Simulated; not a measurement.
**ZnAg: a tetragonal deformation path**

The task, for ZnAg: look for other minima along a tetragonal path.

Method: DFT PBEsol, scalar-relativistic, plane waves, PAW.

### 1 The structure to begin with

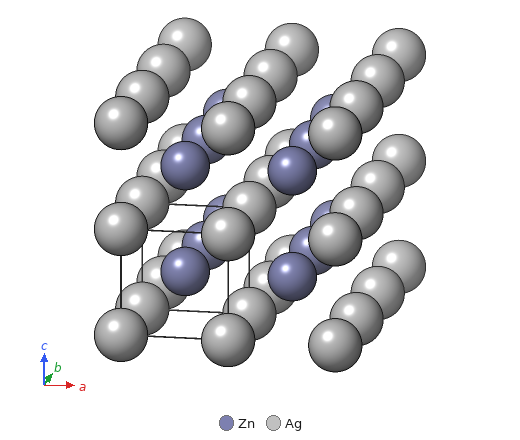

Start, viewed slightly off an axis; zinc blue, silver light grey. 2×3×2 cells are drawn. Atoms on the faces are drawn again on the opposite ones.

Structure file:

```
Zn Ag
1.0
     3.15600    0.00000    0.00000
     0.00000    3.15600    0.00000
     0.00000    0.00000    3.15600
Zn Ag
1 1
Cartesian
  1.5780 1.5780 1.5780
  0.0000 0.0000 0.0000
```

The cell is taken as given, not relaxed at this level.

### 2 The reference: the undisturbed cell on the scan's mesh

Input file input.yaml:

```yaml
crystal:
  lattice:
    - [3.156, 0.0, 0.0]
    - [0.0, 3.156, 0.0]
    - [0.0, 0.0, 3.156]
  atoms:
    - { symbol: Zn, position: [0.5, 0.5, 0.5] }
    - { symbol: Ag, position: [0.0, 0.0, 0.0] }
basis:
  ecutwfc: 420
kpoints:
  mp_grid: { grid: [16, 16, 16] }
hamiltonian:
  xc: pbesol
scf:
  occupations: { method: gaussian, width: 0.15 }
output:
  forces: true
  stress: true
  eigenvalues: true
```

Started as:

```bash
$ dft run input.yaml --threads 1 --pin off --max-ram 2560MiB --backend cpu --events-out ev --progress --plain --runs-dir out
```

The program printed (excerpt; [...] marks lines left out):

```text
Warning: RAYON_NUM_THREADS=1 ignored (pool sized by the plan → 1); use --threads N
[...]
Pseudopotentials: kind: paw
Pseudopotential: Zn, paw, valence charge 12, recommended cutoff 420 eV (normal), Zn.paw
Pseudopotential: Ag, paw, valence charge 19, recommended cutoff 420 eV (normal), Ag.paw
Functional definition: PBEsol
[...]
Crystal: 2 atoms, lattice volume = 31.435 Å³
Basis set: ecut = 420 eV, 619 PW (Γ), exchange–correlation on 48×48×48 points (8 copies of the dense FFT grid, shifted against one another)
Bands: 20, of which v1, the nominal top of the filled ones, is band 16 counted from 1 (15 counted from 0)
Symmetry: 48 space group operations
Space group: Pm-3m (ITA 221), of the structure as read, at distance tolerance 3.2e-5 Å
k-points: 165 of 4096
[...]
SCF iter   1: F=—  HF=-10803.275745 eV  |F-HF|=—  |Δ(HF+E_count)|=         —  Δρ=8.05e-3  dr2=1.71e-2  ethr=1.77e-3  ⟨swp⟩=5.0  Hψ=13655  notcnv=0
[...]
SCF iter   7: F=-10803.271569 eV  HF=-10803.271569 eV  |F-HF|=1.27e-11  |Δ(HF+E_count)|=   2.46e-8  Δρ=3.12e-6  dr2=6.50e-10  ethr=2.06e-10  ⟨swp⟩=4.0  Hψ=11097  notcnv=0
[...]
SCF converged after 7 iterations
Free energy (F): -10803.271569 eV
[...]
E sigma→0 (E₀):  -10803.268098 eV
Entropy (-TS):   -0.006941 eV (-3.471 meV/atom)
Fermi energy:    14.839923 eV
[...]
--- Forces (eV/Å), atoms counted from 1 ---
  atom   1  Zn     0.00000000     0.00000000     0.00000000
  atom   2  Ag    -0.00000000    -0.00000000     0.00000000
[...]
--- Stress (GPa, compression-positive) ---
       -3.858801       0.000000       0.000000
        0.000000      -3.858801       0.000000
        0.000000       0.000000      -3.858801
  P = ⅓ Tr σ = -3.8588 GPa (-38.588 kbar)
--- Band table (eV; the first three rows and the last of 165) ---
  k-point 0: bands = ["-77.6855", "-41.1627", "-41.1627", "-41.1627", "5.3666", "6.9845", "6.9845", "7.5813", "7.5813", "7.5813", "9.4300", "9.4300", "10.5746", "10.5746", "10.5746", "20.1524", "20.1524", "20.1524", "25.1235", "25.8949"]
[...]
```

It took 5.3 s on 1 thread of Arm Neoverse V2, shared host; peak memory 0.36 GiB.

The reference gives a free energy of -10803.2716 eV, pressure -3.86 GPa, largest force 0.000 eV/Å and gap on the mesh none (metal).

### 3 Next: a tetragonal deformation path

At fixed volume and fractional coordinates, lengths along (0.000, 0.000, 1.000) are scaled against those across it; ρ is that ratio over its starting value.

### 4 Point ρ = 0.707

Edit input.yaml of step 2 so:

```diff
@@ -2,5 +2,5 @@
   lattice:
-    - [3.156, 0.0, 0.0]
-    - [0.0, 3.156, 0.0]
-    - [0.0, 0.0, 3.156]
+    - [3.5426685612, 0.0, 0.0]
+    - [0.0, 3.5426685612, 0.0]
+    - [0.0, 0.0, 2.5046666728]
   atoms:
```

Started as:

```bash
$ dft run input.yaml --threads 1 --pin off --max-ram 2560MiB --backend cpu --events-out ev --progress --plain --runs-dir out
```

The program printed (excerpt; [...] marks lines left out):

```text
Warning: RAYON_NUM_THREADS=1 ignored (pool sized by the plan → 1); use --threads N
[...]
[... 4 set-up lines as earlier in the session ...]
[...]
Crystal: 2 atoms, lattice volume = 31.435 Å³
Basis set: ecut = 420 eV, 621 PW (Γ), exchange–correlation on 48×48×36 points (8 copies of the dense FFT grid, shifted against one another)
Bands: 20, of which v1, the nominal top of the filled ones, is band 16 counted from 1 (15 counted from 0)
Symmetry: 16 space group operations
Space group: P4/mmm (ITA 123), of the structure as read, at distance tolerance 3.2e-5 Å
k-points: 405 of 4096
[...]
SCF iter   1: F=—  HF=-10802.864374 eV  |F-HF|=—  |Δ(HF+E_count)|=         —  Δρ=8.26e-3  dr2=1.89e-2  ethr=1.77e-3  ⟨swp⟩=5.0  Hψ=33402  notcnv=0
[...]
SCF iter   7: F=-10802.859699 eV  HF=-10802.859699 eV  |F-HF|=1.87e-9  |Δ(HF+E_count)|=   5.95e-8  Δρ=5.06e-6  dr2=4.74e-9  ethr=3.23e-10  ⟨swp⟩=5.1  Hψ=29491  notcnv=0
[...]
SCF converged after 7 iterations
Free energy (F): -10802.859699 eV
[...]
E sigma→0 (E₀):  -10802.855877 eV
Entropy (-TS):   -0.007644 eV (-3.822 meV/atom)
Fermi energy:    14.857550 eV
[...]
--- Forces (eV/Å), atoms counted from 1 ---
  atom   1  Zn     0.00000000    -0.00000000    -0.00000000
  atom   2  Ag     0.00000000     0.00000000     0.00000000
[...]
--- Stress (GPa, compression-positive) ---
       -5.111015      -0.000000      -0.000000
       -0.000000      -5.111015      -0.000000
       -0.000000      -0.000000      24.639961
  P = ⅓ Tr σ = 4.8060 GPa (48.060 kbar)
--- Band table (eV; the first three rows and the last of 405) ---
  k-point 0: bands = ["-77.7061", "-41.1756", "-41.1756", "-41.0407", "5.3066", "6.6243", "6.9596", "7.2088", "7.8362", "7.8362", "7.9884", "9.6417", "10.3223", "11.1556", "11.1556", "17.1109", "17.1109", "20.9981", "23.4582", "28.9837"]
[...]
```

Run time: 11 s. Hardware: 1 thread of Arm Neoverse V2, shared host; peak memory 0.47 GiB.

### 5 Point ρ = 1.414

Edit input.yaml of step 4 so:

```diff
@@ -2,5 +2,5 @@
   lattice:
-    - [3.5426685612, 0.0, 0.0]
-    - [0.0, 3.5426685612, 0.0]
-    - [0.0, 0.0, 2.5046666728]
+    - [2.8118179004, 0.0, 0.0]
+    - [0.0, 2.8118179004, 0.0]
+    - [0.0, 0.0, 3.9759105112]
   atoms:
@@ -20 +20,5 @@
   eigenvalues: true
+  write_density: true
+  write_potential: true
+  elf: true
+  volumetric_format: npy
```

Started as:

```bash
$ dft run input.yaml --threads 1 --pin off --max-ram 2560MiB --backend cpu --events-out ev --progress --plain --runs-dir out
```

The program printed (excerpt; [...] marks lines left out):

```text
[...]
SCF converged after 7 iterations
Free energy (F): -10803.245770 eV
[...]
E sigma→0 (E₀):  -10803.242927 eV
Entropy (-TS):   -0.005687 eV (-2.843 meV/atom)
Fermi energy:    14.902786 eV
[...]
--- Forces (eV/Å), atoms counted from 1 ---
  atom   1  Zn     0.00000000     0.00000000     0.00000000
  atom   2  Ag    -0.00000000    -0.00000000     0.00000000
[...]
--- Stress (GPa, compression-positive) ---
       -2.421932       0.000000       0.000000
        0.000000      -2.421932       0.000000
        0.000000       0.000000      -4.562348
  P = ⅓ Tr σ = -3.1354 GPa (-31.354 kbar)
--- Band table (eV; the first three rows and the last of 405) ---
  k-point 0: bands = ["-77.6330", "-41.1393", "-41.0596", "-41.0596", "5.3416", "6.9358", "6.9464", "7.6105", "7.6105", "7.8546", "8.6823", "9.2402", "10.6887", "10.6887", "11.0901", "14.8543", "19.2212", "24.0220", "24.0220", "28.7147"]
[...]
```

It took 15 s on 1 thread of Arm Neoverse V2, shared host; peak memory 0.46 GiB.

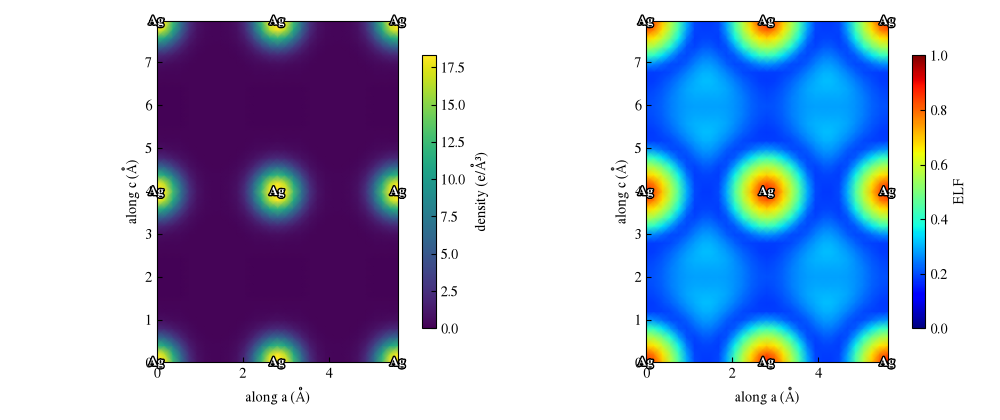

Density (left) and ELF (right) in a lattice plane of the grid's cell (edges 2.81 and 3.98 Å, at 0.000 of the third edge), which holds Ag. Only atoms in the plane are labelled; the density scale stops at 18.30 e/Å³. Both are smooth fields of the valence electrons: close to the nuclei they are not physical.

### 6 At ρ = 0.850

Input file input.yaml:

```yaml
crystal:
  lattice:
    - [3.3316856579, 0.0, 0.0]
    - [0.0, 3.3316856579, 0.0]
    - [0.0, 0.0, 2.8319328092]
  atoms:
    - { symbol: Zn, position: [0.5, 0.5, 0.5] }
    - { symbol: Ag, position: [0.0, 0.0, 0.0] }
basis:
  ecutwfc: 420
kpoints:
  mp_grid: { grid: [16, 16, 16] }
hamiltonian:
  xc: pbesol
scf:
  occupations: { method: gaussian, width: 0.15 }
output:
  forces: true
  stress: true
  eigenvalues: true
```

Started as:

```bash
$ dft run input.yaml --threads 1 --pin off --max-ram 2560MiB --backend cpu --events-out ev --progress --plain --runs-dir out
```

The program printed (excerpt; [...] marks lines left out):

```text
Warning: RAYON_NUM_THREADS=1 ignored (pool sized by the plan → 1); use --threads N
[...]
[... 4 set-up lines as earlier in the session ...]
[...]
Crystal: 2 atoms, lattice volume = 31.435 Å³
Basis set: ecut = 420 eV, 625 PW (Γ), exchange–correlation on 48×48×40 points (8 copies of the dense FFT grid, shifted against one another)
Bands: 20, of which v1, the nominal top of the filled ones, is band 16 counted from 1 (15 counted from 0)
[... 2 set-up lines as earlier in the session ...]
k-points: 405 of 4096
[...]
SCF iter   1: F=—  HF=-10803.237918 eV  |F-HF|=—  |Δ(HF+E_count)|=         —  Δρ=8.23e-3  dr2=1.85e-2  ethr=1.77e-3  ⟨swp⟩=5.0  Hψ=33363  notcnv=0
[...]
SCF iter   7: F=-10803.233267 eV  HF=-10803.233267 eV  |F-HF|=6.84e-10  |Δ(HF+E_count)|=   7.11e-8  Δρ=5.43e-6  dr2=8.25e-9  ethr=3.23e-10  ⟨swp⟩=5.0  Hψ=29100  notcnv=0
[...]
SCF converged after 7 iterations
Free energy (F): -10803.233267 eV
[...]
E sigma→0 (E₀):  -10803.230481 eV
Entropy (-TS):   -0.005571 eV (-2.785 meV/atom)
Fermi energy:    14.890722 eV
[...]
--- Forces (eV/Å), atoms counted from 1 ---
  atom   1  Zn     0.00000000    -0.00000000     0.00000000
  atom   2  Ag    -0.00000000     0.00000000     0.00000000
[...]
--- Stress (GPa, compression-positive) ---
       -4.610322       0.000000       0.000000
        0.000000      -4.610322       0.000000
        0.000000       0.000000       0.302716
  P = ⅓ Tr σ = -2.9726 GPa (-29.726 kbar)
--- Band table (eV; the first three rows and the last of 405) ---
  k-point 0: bands = ["-77.6886", "-41.1760", "-41.1760", "-41.1210", "5.3573", "6.9329", "6.9762", "7.4078", "7.6884", "7.6884", "8.9899", "9.6088", "10.4584", "10.7239", "10.7239", "18.6272", "18.6272", "23.2844", "23.7802", "24.7085"]
[...]
```

It took 11 s on 1 thread of Arm Neoverse V2, shared host; peak memory 0.47 GiB.

### 7 At ρ = 1.200

Edit input.yaml of step 6 so:

```diff
@@ -2,5 +2,5 @@
   lattice:
-    - [3.3316856579, 0.0, 0.0]
-    - [0.0, 3.3316856579, 0.0]
-    - [0.0, 0.0, 2.8319328092]
+    - [2.9699097071, 0.0, 0.0]
+    - [0.0, 2.9699097071, 0.0]
+    - [0.0, 0.0, 3.5638916486]
   atoms:
```

Started as:

```bash
$ dft run input.yaml --threads 1 --pin off --max-ram 2560MiB --backend cpu --events-out ev --progress --plain --runs-dir out
```

The program printed (excerpt; [...] marks lines left out):

```text
Warning: RAYON_NUM_THREADS=1 ignored (pool sized by the plan → 1); use --threads N
[...]
[... 4 set-up lines as earlier in the session ...]
[...]
Crystal: 2 atoms, lattice volume = 31.435 Å³
Basis set: ecut = 420 eV, 599 PW (Γ), exchange–correlation on 40×40×48 points (8 copies of the dense FFT grid, shifted against one another)
Bands: 20, of which v1, the nominal top of the filled ones, is band 16 counted from 1 (15 counted from 0)
[... 2 set-up lines as earlier in the session ...]
k-points: 405 of 4096
[...]
SCF iter   1: F=—  HF=-10803.272650 eV  |F-HF|=—  |Δ(HF+E_count)|=         —  Δρ=8.02e-3  dr2=1.69e-2  ethr=1.77e-3  ⟨swp⟩=5.0  Hψ=33495  notcnv=0
[...]
SCF iter   7: F=-10803.268423 eV  HF=-10803.268423 eV  |F-HF|=2.04e-10  |Δ(HF+E_count)|=   1.86e-8  Δρ=3.22e-6  dr2=8.87e-10  ethr=2.09e-10  ⟨swp⟩=4.0  Hψ=27780  notcnv=0
[...]
SCF converged after 7 iterations
Free energy (F): -10803.268423 eV
[...]
E sigma→0 (E₀):  -10803.265405 eV
Entropy (-TS):   -0.006036 eV (-3.018 meV/atom)
Fermi energy:    14.842232 eV
[...]
--- Forces (eV/Å), atoms counted from 1 ---
  atom   1  Zn     0.00000000    -0.00000000     0.00000000
  atom   2  Ag    -0.00000000     0.00000000     0.00000000
[...]
--- Stress (GPa, compression-positive) ---
       -3.432343       0.000000       0.000000
        0.000000      -3.432343       0.000000
        0.000000       0.000000      -4.007046
  P = ⅓ Tr σ = -3.6239 GPa (-36.239 kbar)
--- Band table (eV; the first three rows and the last of 405) ---
  k-point 0: bands = ["-77.6721", "-41.1783", "-41.1244", "-41.1244", "5.3583", "6.9567", "6.9883", "7.5453", "7.5453", "7.7477", "9.0886", "9.4929", "10.5767", "10.5767", "10.7889", "16.9899", "22.0387", "22.0776", "22.0776", "27.3180"]
[...]
```

It took 11 s on 1 thread of Arm Neoverse V2, shared host; peak memory 0.47 GiB.

### 8 Point ρ = 0.780

Edit input.yaml of step 7 so:

```diff
@@ -2,5 +2,5 @@
   lattice:
-    - [2.9699097071, 0.0, 0.0]
-    - [0.0, 2.9699097071, 0.0]
-    - [0.0, 0.0, 3.5638916486]
+    - [3.4285103141, 0.0, 0.0]
+    - [0.0, 3.4285103141, 0.0]
+    - [0.0, 0.0, 2.674238045]
   atoms:
```

Started as:

```bash
$ dft run input.yaml --threads 1 --pin off --max-ram 2560MiB --backend cpu --events-out ev --progress --plain --runs-dir out
```

The program printed (excerpt; [...] marks lines left out):

```text
Warning: RAYON_NUM_THREADS=1 ignored (pool sized by the plan → 1); use --threads N
[...]
[... 4 set-up lines as earlier in the session ...]
[...]
Crystal: 2 atoms, lattice volume = 31.435 Å³
Basis set: ecut = 420 eV, 637 PW (Γ), exchange–correlation on 48×48×36 points (8 copies of the dense FFT grid, shifted against one another)
Bands: 20, of which v1, the nominal top of the filled ones, is band 16 counted from 1 (15 counted from 0)
[... 2 set-up lines as earlier in the session ...]
k-points: 405 of 4096
[...]
SCF iter   1: F=—  HF=-10803.131869 eV  |F-HF|=—  |Δ(HF+E_count)|=         —  Δρ=8.61e-3  dr2=2.05e-2  ethr=1.77e-3  ⟨swp⟩=5.0  Hψ=33322  notcnv=0
[...]
SCF iter   7: F=-10803.126561 eV  HF=-10803.126561 eV  |F-HF|=1.50e-9  |Δ(HF+E_count)|=   5.85e-8  Δρ=4.61e-6  dr2=4.28e-9  ethr=3.23e-10  ⟨swp⟩=5.2  Hψ=29908  notcnv=0
[...]
SCF converged after 7 iterations
Free energy (F): -10803.126561 eV
[...]
E sigma→0 (E₀):  -10803.123226 eV
Entropy (-TS):   -0.006669 eV (-3.335 meV/atom)
Fermi energy:    14.870436 eV
[...]
--- Forces (eV/Å), atoms counted from 1 ---
  atom   1  Zn     0.00000000    -0.00000000     0.00000000
  atom   2  Ag    -0.00000000     0.00000000     0.00000000
[...]
--- Stress (GPa, compression-positive) ---
       -5.605067       0.000000       0.000000
        0.000000      -5.605067       0.000000
        0.000000       0.000000       8.639700
  P = ⅓ Tr σ = -0.8568 GPa (-8.568 kbar)
--- Band table (eV; the first three rows and the last of 405) ---
  k-point 0: bands = ["-77.6967", "-41.1829", "-41.1829", "-41.0891", "5.3414", "6.8284", "6.9667", "7.3093", "7.7514", "7.7514", "8.5926", "9.6432", "10.3960", "10.8834", "10.8834", "17.8905", "17.8905", "22.2012", "24.1098", "26.0502"]
[...]
```

Run time: 11 s. Hardware: 1 thread of Arm Neoverse V2, shared host; peak memory 0.47 GiB.

### 9 At ρ = 1.300

Edit input.yaml of step 8 so:

```diff
@@ -2,5 +2,5 @@
   lattice:
-    - [3.4285103141, 0.0, 0.0]
-    - [0.0, 3.4285103141, 0.0]
-    - [0.0, 0.0, 2.674238045]
+    - [2.8917175922, 0.0, 0.0]
+    - [0.0, 2.8917175922, 0.0]
+    - [0.0, 0.0, 3.7592328699]
   atoms:
```

Started as:

```bash
$ dft run input.yaml --threads 1 --pin off --max-ram 2560MiB --backend cpu --events-out ev --progress --plain --runs-dir out
```

The program printed (excerpt; [...] marks lines left out):

```text
Warning: RAYON_NUM_THREADS=1 ignored (pool sized by the plan → 1); use --threads N
[...]
[... 4 set-up lines as earlier in the session ...]
[...]
Crystal: 2 atoms, lattice volume = 31.435 Å³
Basis set: ecut = 420 eV, 625 PW (Γ), exchange–correlation on 40×40×54 points (8 copies of the dense FFT grid, shifted against one another)
Bands: 20, of which v1, the nominal top of the filled ones, is band 16 counted from 1 (15 counted from 0)
[... 2 set-up lines as earlier in the session ...]
k-points: 405 of 4096
[...]
SCF iter   1: F=—  HF=-10803.264491 eV  |F-HF|=—  |Δ(HF+E_count)|=         —  Δρ=7.89e-3  dr2=1.62e-2  ethr=1.77e-3  ⟨swp⟩=4.9  Hψ=33364  notcnv=0
[...]
SCF iter   7: F=-10803.260477 eV  HF=-10803.260477 eV  |F-HF|=5.11e-10  |Δ(HF+E_count)|=   1.15e-8  Δρ=4.39e-6  dr2=1.85e-9  ethr=3.23e-10  ⟨swp⟩=5.0  Hψ=29882  notcnv=0
[...]
SCF converged after 7 iterations
Free energy (F): -10803.260477 eV
[...]
E sigma→0 (E₀):  -10803.256889 eV
Entropy (-TS):   -0.007176 eV (-3.588 meV/atom)
Fermi energy:    14.860879 eV
[...]
--- Forces (eV/Å), atoms counted from 1 ---
  atom   1  Zn     0.00000000    -0.00000000    -0.00000000
  atom   2  Ag    -0.00000000     0.00000000     0.00000000
[...]
--- Stress (GPa, compression-positive) ---
       -3.068475      -0.000000      -0.000000
       -0.000000      -3.068475      -0.000000
       -0.000000      -0.000000      -4.161774
  P = ⅓ Tr σ = -3.4329 GPa (-34.329 kbar)
--- Band table (eV; the first three rows and the last of 405) ---
  k-point 0: bands = ["-77.6556", "-41.1658", "-41.0955", "-41.0955", "5.3509", "6.9465", "6.9780", "7.5687", "7.5687", "7.8064", "8.9019", "9.4013", "10.6197", "10.6197", "10.9244", "15.8701", "20.6262", "22.9995", "22.9995", "27.9809"]
[...]
```

It took 11 s on 1 thread of Arm Neoverse V2, shared host; peak memory 0.47 GiB.

### 10 At ρ = 0.920

Edit input.yaml of step 9 so:

```diff
@@ -2,5 +2,5 @@
   lattice:
-    - [2.8917175922, 0.0, 0.0]
-    - [0.0, 2.8917175922, 0.0]
-    - [0.0, 0.0, 3.7592328699]
+    - [3.2449478288, 0.0, 0.0]
+    - [0.0, 3.2449478288, 0.0]
+    - [0.0, 0.0, 2.9853520025]
   atoms:
```

Started as:

```bash
$ dft run input.yaml --threads 1 --pin off --max-ram 2560MiB --backend cpu --events-out ev --progress --plain --runs-dir out
```

The program printed (excerpt; [...] marks lines left out):

```text
[...]
SCF converged after 7 iterations
Free energy (F): -10803.266487 eV
[...]
E sigma→0 (E₀):  -10803.263812 eV
Entropy (-TS):   -0.005349 eV (-2.675 meV/atom)
Fermi energy:    14.865049 eV
[...]
--- Forces (eV/Å), atoms counted from 1 ---
  atom   1  Zn     0.00000000     0.00000000     0.00000000
  atom   2  Ag    -0.00000000     0.00000000     0.00000000
[...]
--- Stress (GPa, compression-positive) ---
       -4.247858       0.000000       0.000000
        0.000000      -4.247858       0.000000
        0.000000       0.000000      -2.444689
  P = ⅓ Tr σ = -3.6468 GPa (-36.468 kbar)
--- Band table (eV; the first three rows and the last of 405) ---
  k-point 0: bands = ["-77.6827", "-41.1676", "-41.1676", "-41.1390", "5.3645", "6.9775", "6.9808", "7.4945", "7.6326", "7.6326", "9.2564", "9.5404", "10.5132", "10.6319", "10.6319", "19.3483", "19.3483", "21.9111", "24.2885", "25.2778"]
[...]
```

Run time: 12 s. Hardware: 1 thread of Arm Neoverse V2, shared host; peak memory 0.47 GiB.

### 11 At ρ = 1.100

Edit input.yaml of step 10 so:

```diff
@@ -2,5 +2,5 @@
   lattice:
-    - [3.2449478288, 0.0, 0.0]
-    - [0.0, 3.2449478288, 0.0]
-    - [0.0, 0.0, 2.9853520025]
+    - [3.0573096902, 0.0, 0.0]
+    - [0.0, 3.0573096902, 0.0]
+    - [0.0, 0.0, 3.3630406592]
   atoms:
```

Started as:

```bash
$ dft run input.yaml --threads 1 --pin off --max-ram 2560MiB --backend cpu --events-out ev --progress --plain --runs-dir out
```

The program printed (excerpt; [...] marks lines left out):

```text
Warning: RAYON_NUM_THREADS=1 ignored (pool sized by the plan → 1); use --threads N
[...]
[... 4 set-up lines as earlier in the session ...]
[...]
Crystal: 2 atoms, lattice volume = 31.435 Å³
Basis set: ecut = 420 eV, 627 PW (Γ), exchange–correlation on 48×48×48 points (8 copies of the dense FFT grid, shifted against one another)
Bands: 20, of which v1, the nominal top of the filled ones, is band 16 counted from 1 (15 counted from 0)
[... 2 set-up lines as earlier in the session ...]
k-points: 405 of 4096
[...]
SCF iter   1: F=—  HF=-10803.273697 eV  |F-HF|=—  |Δ(HF+E_count)|=         —  Δρ=8.03e-3  dr2=1.71e-2  ethr=1.77e-3  ⟨swp⟩=5.0  Hψ=33470  notcnv=0
[...]
SCF iter   7: F=-10803.269513 eV  HF=-10803.269513 eV  |F-HF|=9.09e-12  |Δ(HF+E_count)|=   1.99e-8  Δρ=3.20e-6  dr2=7.07e-10  ethr=2.01e-10  ⟨swp⟩=4.0  Hψ=27450  notcnv=0
[...]
SCF converged after 7 iterations
Free energy (F): -10803.269513 eV
[...]
E sigma→0 (E₀):  -10803.266236 eV
Entropy (-TS):   -0.006554 eV (-3.277 meV/atom)
Fermi energy:    14.875524 eV
[...]
--- Forces (eV/Å), atoms counted from 1 ---
  atom   1  Zn     0.00000000     0.00000000     0.00000000
  atom   2  Ag    -0.00000000    -0.00000000     0.00000000
[...]
--- Stress (GPa, compression-positive) ---
       -3.800948       0.000000       0.000000
        0.000000      -3.800948       0.000000
        0.000000       0.000000      -3.678691
  P = ⅓ Tr σ = -3.7602 GPa (-37.602 kbar)
--- Band table (eV; the first three rows and the last of 405) ---
  k-point 0: bands = ["-77.6820", "-41.1763", "-41.1477", "-41.1477", "5.3642", "6.9723", "6.9887", "7.5477", "7.5477", "7.6735", "9.2666", "9.5146", "10.5579", "10.5579", "10.6703", "18.3883", "21.1295", "21.1295", "23.6474", "26.6249"]
[...]
```

Run time: 12 s. Hardware: 1 thread of Arm Neoverse V2, shared host; peak memory 0.47 GiB.

(Part 1 of 2 ends here.)
